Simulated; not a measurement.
# C$_{2}$H$_{5}$CuO (charge +1): single-point calculation

System: C$_{2}$H$_{5}$CuO (Cu(C2H4)(OH)), charge +1, multiplicity 2.
Method: UKS r2SCAN/def2-mTZVP.

Some settings of this run were made unusual or wrong on purpose. The geometry comes from this level: PBE0-D4/def2-SVP.

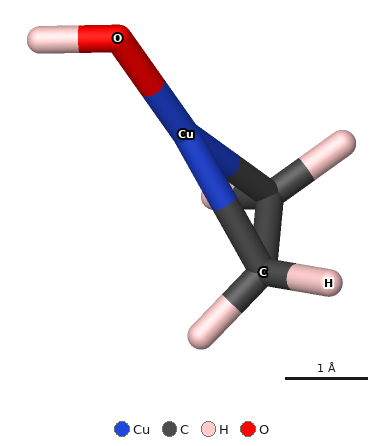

*The structure as given in the input (stick view, seen at a tilt). Sticks mark near contacts.*

Bond lengths as drawn: Cu–O 1.77 Å, C–C 1.38 Å, C–Cu 2.02 Å, C–H 1.10 Å and H–O 0.96 Å.

Input:
```yaml
crystal:
  periodic: [false, false, false]
  atoms:
    - {symbol: Cu, position_ang: [-0.005956, 0.054722, -0.875808]}
    - {symbol: C, position_ang: [0.610070, 0.301669, 1.027365]}
    - {symbol: C, position_ang: [-0.694089, -0.141255, 1.008471]}
    - {symbol: H, position_ang: [1.443698, -0.392579, 1.178444]}
    - {symbol: H, position_ang: [0.846267, 1.366352, 1.130712]}
    - {symbol: H, position_ang: [-1.532311, 0.558530, 1.096222]}
    - {symbol: H, position_ang: [-0.936234, -1.200856, 1.143926]}
    - {symbol: O, position_ang: [-0.008433, 0.136704, -2.646869]}
    - {symbol: H, position_ang: [0.276998, -0.683266, -3.062453]}
basis:
  gaussian: {orbitals: def2-mTZVP, final_grid: {core_spheres: 1, valence_spheres: 1, degree: 3}}
total_charge: 1
magnetization: {spin_polarized: true, initial_magnetization: 1}
hamiltonian: {xc: {name: r2SCAN}}
scf: {omitted_lower_state_checks: [starts]}
```

Run on 4 threads of Arm Neoverse N1, 45 GiB of memory available, shared host.

Launch command:
```bash
dft run in.yaml --threads 4 --pin off --events-out ev --progress --plain --max-ram 3916MiB
```

The program's output:
```
Functional definition: r2SCAN
  name "r2SCAN"
  cite "Furness, Kaplan, Ning, Perdew & Sun, J. Phys. Chem. Lett. 11, 8208 (2020) doi:10.1021/acs.jpclett.0c02405"
  cite "Furness, Kaplan, Ning, Perdew & Sun, J. Phys. Chem. Lett. 11, 9248 (2020) doi:10.1021/acs.jpclett.0c03077"
  parent r2scan
  parameter k0 = 0.174
  parameter k1 = 0.065
  parameter a1 = 4.9479
  exchange = r2scan_x(k0 = k0, k1 = k1, a1 = a1)
  correlation = r2scan_c
these checks for a lower state are left out or cut short: starts
1119 factors; their error is unknown
mean field evaluation 1: about -48813.8324 eV, gradient 8.6e1 eV
mean field evaluation 2: about -48611.3887 eV, gradient 3.3e2 eV
mean field evaluation 4: about -48827.2979 eV, gradient 4.4e1 eV
mean field evaluation 8: about -48833.6853 eV, gradient 1.0e0 eV
mean field evaluation 16: about -49068.6252 eV, gradient 3.8e1 eV
mean field evaluation 32: about -49096.3873 eV, gradient 3.7e0 eV
a density is far from that of the atoms, so the factors are made again for it
1248 factors; integrals over basis functions are off by at most 4.6e-4 eV
mean field evaluation 64: about -49097.6623 eV, gradient 5.0e0 eV
mean field -49098.35588049 eV, -1804.3312985472 hartree, gradient 2.5e-5 eV, S^2 5.335571; 0 other end points of the search recorded, 0 dependent functions left out
reference -49098.35596256 eV, -1804.3313015630 hartree; 27, 26 occupied and 83, 84 virtual orbitals, 1248 factors
Total energy: -49098.35596256 eV, -1804.3313015630 hartree
Checks for a lower state left out: starts
```

Outcome:

- outcome: converged
- total energy: −49098.3560 eV
- ⟨S²⟩: 5.336
- SCF solution under orbital rotations: stable
- wall time: 17 s (CPU time 53 s)
- peak memory: 0.21 GiB

This input holds a deliberate fault: grid. The program still converged, but the numbers can't be taken as results for the intended system. ⟨S²⟩ is 5.34 against 0.75 for a pure state: the solution is spin-contaminated.
